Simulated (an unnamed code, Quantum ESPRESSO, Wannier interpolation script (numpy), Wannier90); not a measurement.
# MnO: anomalous Hall and Nernst conductivities from Wannier functions, part 2 of 3

Aim: the intrinsic anomalous Hall and Nernst conductivities of MnO, and how far they are converged.

Quantum ESPRESSO and Wannier90; PBE, plane waves, spinors with spin–orbit coupling; Wannier interpolation.

So far. Step 2 (SCF on spinors): The run ends ferromagnetic, in the typed pattern.

## 7. Check of the interpolation

Level of this step: PBE plane-wave DFT on spinors with spin-orbit coupling, PseudoDojo norm-conserving fully relativistic potentials; Wannier interpolation (Wannier90).

Before any sum the model is held against the path.

File w.win:

```
(the same file with)
geninterp = true
```

Run with:

```sh
$ OMP_NUM_THREADS=1 postw90.x w > geninterp.out
```

The program printed:

```text
[excerpt: banners, tables of k-points and intermediate centres left out]
                                    SYSTEM
                                    ------
                              Lattice Vectors (Ang)
                    a_1     2.971294  -1.716981   0.000000
                    a_2     2.971294   1.716981   0.000000
                    a_3    -1.984629   0.000000   2.810309
                   Unit Cell Volume:      28.67446  (Ang^3)
                        Reciprocal-Space Vectors (Ang^-1)
                    b_1     1.057315  -1.829719   0.746671
                    b_2     1.057315   1.829719   0.746671
                    b_3    -0.000000   0.000000   2.235763
 *----------------------------------------------------------------------------*
 |   Site       Fractional Coordinate          Cartesian Coordinate (Ang)     |
 +----------------------------------------------------------------------------+
 | mn   1   0.50020   0.50020   0.50067   |    1.97884   0.00000   1.40702    |
 | o    1   0.74980   0.74980   0.24934   |    3.96093  -0.00000   0.70071    |
 *----------------------------------------------------------------------------*
 *-------------------------------- POSTW90 -----------------------------------*
 |  Number of Wannier Functions               :                20             |
 |  Number of electrons per state             :                 1             |
 |  Scissor shift applied to conduction bands :             0.000             |
 |  Number of valence bands                   :       not defined             |
 |  Fermi energy (eV)                         :             0.000             |
 |  Output verbosity (1=low, 5=high)          :                 1             |
 |  Timing Level (1=low, 5=high)              :                 1             |
[... cut ...]
 *------------------------Generic Band Interpolation--------------------------*
 |  Compute Properties at given k-points      :                 T             |
 |  Calculate band gradients                  :                 F             |
 |  Write data into a single file             :                 T             |
 *----------------------------------------------------------------------------*
 *---------------------------------- K-MESH ----------------------------------*
 +----------------------------------------------------------------------------+
 |                    Distance to Nearest-Neighbour Shells                    |
 |                    ------------------------------------                    |
 |          Shell             Distance (Ang^-1)          Multiplicity         |
 |          -----             -----------------          ------------         |
 +----------------------------------------------------------------------------+
 | The b-vectors are chosen automatically                                     |
 | The following shells are used:                       1,  2,  3,  4         |
 +----------------------------------------------------------------------------+
 |                        Shell   # Nearest-Neighbours                        |
 |                        -----   --------------------                        |
 |                          1               2                                 |
 |                          2               2                                 |
 |                          3               4                                 |
 |                          4               4                                 |
 +----------------------------------------------------------------------------+
 | Completeness relation is fully satisfied [Eq. (B1), PRB 56, 12847 (1997)]  |
 +----------------------------------------------------------------------------+
 |                  b_k Vectors (Ang^-1) and Weights (Ang^2)                  |
 |                  ----------------------------------------                  |
 |            No.         b_k(x)      b_k(y)      b_k(z)        w_b           |
 |            ---        --------------------------------     --------        |
 +----------------------------------------------------------------------------+
 |                           b_k Directions (Ang^-1)                          |
 |                           -----------------------                          |
 |            No.           x           y           z                         |
 |            ---        --------------------------------                     |
 +----------------------------------------------------------------------------+
 Reading restart information from file w.chk :
 written on   at 21:33:29 ... done
 *---------------------------------------------------------------------------*
 |                      Generic Band Interpolation routines                  |
 *---------------------------------------------------------------------------*
 |                                All done.                                  |
 *---------------------------------------------------------------------------*
 *===========================================================================*
 *===========================================================================*
 All done: postw90 exiting
```

Wannier model against the run's bands. The electronic bands at the labelled points (eV, zero at the Fermi level; # counts the bands kept):

```csv
point,#8,#9,#10,#11,#12,#13,#14,#15
Γ,-2.74,-1.31,-0.02,-0.01,0.00,0.03,1.83,1.83
C,-2.58,-2.29,-1.74,-1.38,0.54,1.79,1.95,2.75
C2,-2.62,-2.30,-1.66,-1.35,0.57,1.82,2.00,2.67
Y2,-2.46,-2.03,-1.76,-1.75,0.61,1.83,2.28,2.55
Γ,-2.74,-1.31,-0.02,-0.01,0.00,0.03,1.83,1.83
M2,-2.57,-2.48,-0.81,-0.78,1.67,1.94,1.98,2.88
```

The same for DFT:

```csv
point,#8,#9,#10,#11,#12,#13,#14,#15
Γ,-2.74,-1.31,-0.02,-0.01,0.00,0.03,1.83,1.83
C,-2.59,-2.29,-1.75,-1.37,0.57,1.79,1.95,2.75
C2,-2.63,-2.30,-1.67,-1.34,0.60,1.82,1.99,2.66
Y2,-2.46,-2.04,-1.76,-1.76,0.53,1.85,2.28,2.54
Γ,-2.74,-1.31,-0.02,-0.01,0.00,0.03,1.83,1.83
M2,-2.56,-2.48,-0.81,-0.78,1.64,1.95,1.98,2.91
```

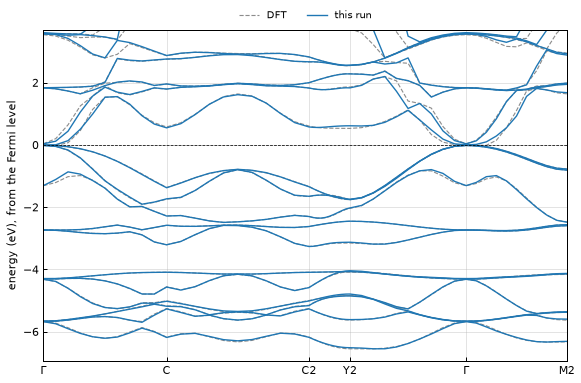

Electronic bands along the path; dashed: DFT.

Numbers from this step:

```
miss along the path near the Fermi energy, r.m.s.  : 0.0521 eV
miss along the path near the Fermi energy, largest : 0.2377 eV
```

## 8. Hall conductivity by postw90

postw90 sums the same curvature point by point at zero temperature, here on a coarse mesh as a check of size and sign.

File w.win:

```
(the same file with)
berry = true
berry_task = ahc
berry_kmesh = 20 20 20
fermi_energy_min = 8.3408
fermi_energy_max = 10.3408
fermi_energy_step = 0.1
```

Run with:

```sh
$ OMP_NUM_THREADS=1 mpirun -n 2 postw90.x w > ahc.out
```

The program printed:

```text
[excerpt: banners, tables of k-points and intermediate centres left out]
                                    SYSTEM
                                    ------
                              Lattice Vectors (Ang)
                    a_1     2.971294  -1.716981   0.000000
                    a_2     2.971294   1.716981   0.000000
                    a_3    -1.984629   0.000000   2.810309
                   Unit Cell Volume:      28.67446  (Ang^3)
                        Reciprocal-Space Vectors (Ang^-1)
                    b_1     1.057315  -1.829719   0.746671
                    b_2     1.057315   1.829719   0.746671
                    b_3    -0.000000   0.000000   2.235763
 *----------------------------------------------------------------------------*
 |   Site       Fractional Coordinate          Cartesian Coordinate (Ang)     |
 +----------------------------------------------------------------------------+
 | mn   1   0.50020   0.50020   0.50067   |    1.97884   0.00000   1.40702    |
 | o    1   0.74980   0.74980   0.24934   |    3.96093  -0.00000   0.70071    |
 *----------------------------------------------------------------------------*
 *-------------------------------- POSTW90 -----------------------------------*
 |  Number of Wannier Functions               :                20             |
 |  Number of electrons per state             :                 1             |
 |  Scissor shift applied to conduction bands :             0.000             |
 |  Number of valence bands                   :       not defined             |
 |  Fermi energy     :      21 steps from    8.341 to   10.341 eV             |
 |  Output verbosity (1=low, 5=high)          :                 1             |
 |  Timing Level (1=low, 5=high)              :                 1             |
[... cut ...]
 ==========   -64.4021    -0.0000    87.5021
 Fermi energy (ev):    9.3408
  Points triggering refinement:    6( 0.07%)
 AHC (S/cm)       x          y          z
 ==========   -13.2339     0.0000   -15.2198
 Fermi energy (ev):    9.4408
  Points triggering refinement:    0( 0.00%)
 AHC (S/cm)       x          y          z
 ==========    -5.8390    -0.0000     8.6282
 Fermi energy (ev):    9.5408
  Points triggering refinement:    0( 0.00%)
 AHC (S/cm)       x          y          z
 ==========    -3.6544    -0.0000     5.4396
 Fermi energy (ev):    9.6408
  Points triggering refinement:    0( 0.00%)
 AHC (S/cm)       x          y          z
 ==========    -1.8048    -0.0000     2.5915
 Fermi energy (ev):    9.7408
  Points triggering refinement:    0( 0.00%)
 AHC (S/cm)       x          y          z
 ==========    -1.0093    -0.0000     1.3816
 Fermi energy (ev):    9.8408
  Points triggering refinement:    0( 0.00%)
 AHC (S/cm)       x          y          z
 ==========    -0.4355    -0.0000     0.2950
 Fermi energy (ev):    9.9408
  Points triggering refinement:    0( 0.00%)
 AHC (S/cm)       x          y          z
 ==========     7.6103    -0.0000   -11.4714
 Fermi energy (ev):   10.0408
  Points triggering refinement:    0( 0.00%)
 AHC (S/cm)       x          y          z
 ==========    12.7418    -0.0000   -16.9741
 Fermi energy (ev):   10.1408
  Points triggering refinement:    0( 0.00%)
 AHC (S/cm)       x          y          z
 ==========    16.0347    -0.0000   -20.9874
 Fermi energy (ev):   10.2408
  Points triggering refinement:    0( 0.00%)
 AHC (S/cm)       x          y          z
 ==========    19.6438     0.0000   -29.2216
 Fermi energy (ev):   10.3408
  Points triggering refinement:    0( 0.00%)
 AHC (S/cm)       x          y          z
 ==========    27.5589    -0.0000   -35.1966
 *===========================================================================*
 *===========================================================================*
 All done: postw90 exiting
```

T = 0 K, mesh [20, 20, 20]. The anomalous Hall conductivity by shift of the Fermi energy, zero at the Fermi energy typed for the model:

```csv
shift of the Fermi energy (eV),yz (S/cm),xy (S/cm)
-1.000,-19,45.3
-0.900,-241,350
-0.800,-28.6,-18.8
-0.700,92.7,-152
-0.600,17.2,-33.5
-0.500,-33.8,9.6
-0.400,-50.7,114
-0.300,-66,76.5
-0.200,-5.1,15.6
-0.100,-64.4,87.5
0.000,-13.2,-15.2
0.100,-5.8,8.6
0.200,-3.7,5.4
0.300,-1.8,2.6
0.400,-1,1.4
0.500,-0.4,0.3
0.600,7.6,-11.5
0.700,12.7,-17
0.800,16,-21
0.900,19.6,-29.2
1.000,27.6,-35.2
```

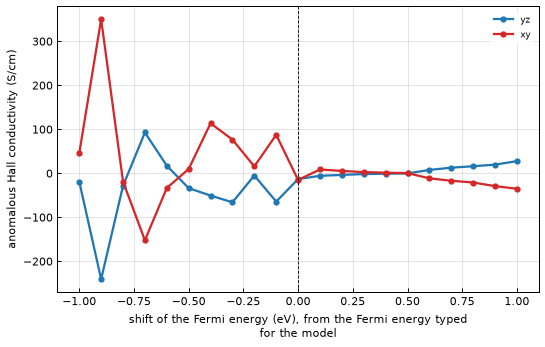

Anomalous Hall conductivity, plotted against shift of the Fermi energy.

The scan is centred on the Fermi energy typed for the model. At zero temperature and on this coarse mesh it is a rough check.

(Part 2 of 3 ends here.)

[Logs and program files are shortened in this print: banners, set-up blocks, solver, clock and traceback lines can be left out without a mark of their own.]

[Logs are printed without paths, hosts, clocks, repeated set-up lines and the standing remarks that a program may print on its own settings, such as how far it seeks lower states.]

[Hosts, paths, dates, database ids (printed as entryN), source tags and the programs' standing remarks are cut or masked in the printed files.]

[Where a cell is said to come from a database of computed structures, the database is the Materials Project.]

[Lattice constants of own cells that a recipe calls measured were typed without a cited source.]

[This study's Quantum ESPRESSO runs used version 7.5.]
